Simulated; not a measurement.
Cell and atoms:

```
In P
1.0
     5.54033    0.00000    0.00000
     0.00000    5.54033    0.00000
     0.00000    0.00000    5.54033
In P
4 4
Direct
  0.50000 0.00000 0.00000
  0.50000 0.50000 0.50000
  0.00000 0.00000 0.50000
  0.00000 0.50000 0.00000
  0.00000 0.00000 0.00000
  0.00000 0.50000 0.50000
  0.50000 0.00000 0.50000
  0.50000 0.50000 0.00000
```

Q: Before looking at a picture, describe the arrangement of atoms.

A: Composition: InP. Its lattice is face-centred cubic, its space group Fm-3m (No. 225). The prototype is rock salt (NaCl type). The cell holds 8 atoms (4 In, 4 P), Z = 4. The polyhedra are InP6 octahedra; they share corners and edges. Each In atom has six P in an octahedral arrangement at 2.77 Å around it. P bonds to six In in an octahedral arrangement at 2.77 Å. The bonds build a three-dimensional framework.

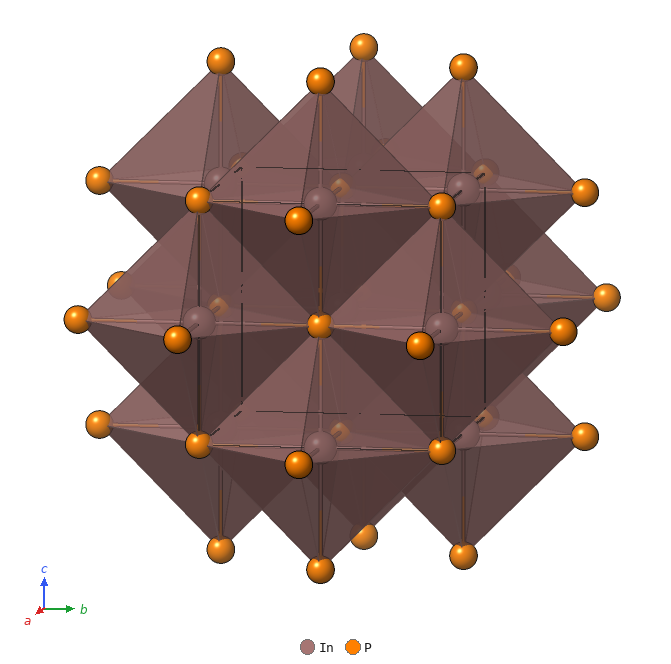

A polyhedral picture of a crystal structure, seen slightly off an axis. The conventional unit cell is outlined; an atom on or near a face, edge or corner is repeated at each equivalent position. A few atoms beyond the faces are included.

It goes back to a structure as deposited in the Crystallography Open Database, with elements exchanged, so it need not be a known form of the compound. A relaxation with DFT PBE, scalar-relativistic, plane waves, PAW gave the geometry drawn.

Run time: the PBE cell relaxation behind this (2 atoms in its input) took 26 s on one thread (processor not recorded). The program was a development build.
